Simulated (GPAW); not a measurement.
# MgS: the dielectric function

Niningerite (MgS), cubic, space group Fm3̄m (No. 225), a = 5.203 Å. GPAW computed the response with PBE, in the random-phase approximation with local fields, on a mesh of 16 × 16 × 16 k-points, with Lorentzian lines of 0.20 eV full width, widened afterwards by a Gaussian of 0.39 eV to dampen the ripples of the k-mesh.

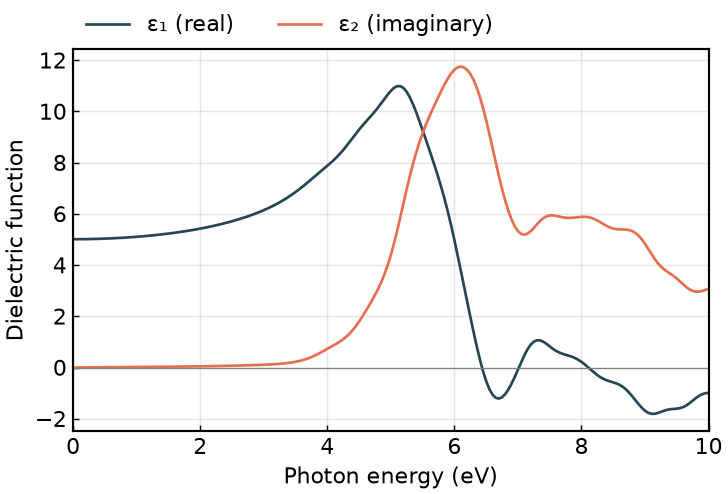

**What refractive index does the plot give for light well below the gap?** √5.01 = 2.24.

**At which photon energy is ε₂ largest?** At 6.1 eV.

Weak waves in the curves can still stem from the k-mesh. Excitons are missing, so measured absorption is stronger near its onset. The smallest gap of all, 2.79 eV on the mesh, is indirect; the weak absorption that sets in there needs phonons and is missing here. PBE as a rule gives too small gaps, so direct absorption probably starts at a higher energy in the real crystal.

Wall times in the study that this comes from, which may hold more runs than are used here (GPAW, PBE, MgS, 2 atoms, cutoff 450 eV), all on 1 thread of Arm Neoverse V1, shared host:

| run | k-mesh | local-field cutoff | wall time |
| --- | --- | --- | --- |
| SCF | 7×7×7 | – | 4.5 s |
| states at fixed density | 16×16×16 | – | 57 s |
| dielectric function | 16×16×16 | 60 eV | 11 s |

Each time is that of one step. Some steps read the files of earlier runs, which need not all be listed here.
